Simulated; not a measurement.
# Spectral function of monolayer ZrHBr

A single sheet of ZrHBr, cut from the crystal (space group P3̄m1), with relaxed atoms (a = 3.451 Å in the plane). On the left, the states along lines of the zone; on the right, cuts at fixed wave vector, each scaled to its own maximum. Computed with LDA (a plane-wave cutoff of 420 eV and 12 × 12 × 1 k-points). Zero is the Fermi level.

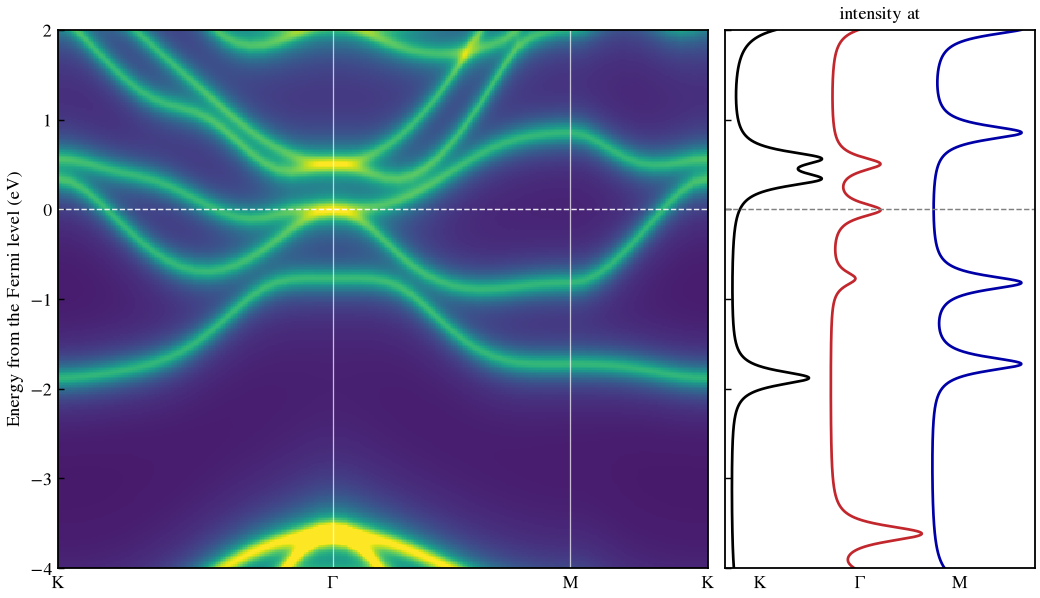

Bands cross the Fermi level on this path, so the sheet is a metal in this calculation. Read downwards, the filled peaks at M begin at −0.82 and −1.72 eV.

For this picture levels are drawn 200 meV wide (full width at half height), and joined by number between the computed points, so a crossing can look like a narrow gap; bright means much weight. No photoemission matrix elements are included. Photoemission itself sees only the part below zero. Whether ZrHBr takes this crystal structure at room conditions isn't tested here. The run leaves spins out, which could split the bands at the Fermi level. Spin–orbit coupling is left out.

The run (SCF, states at listed k-points, fields at the nuclei and DOS, LDA, ZrHBr, 6 atoms, k-mesh 12×12×1, cutoff 420 eV) took 9.9 s on 2 threads of Arm Neoverse V2, shared host.
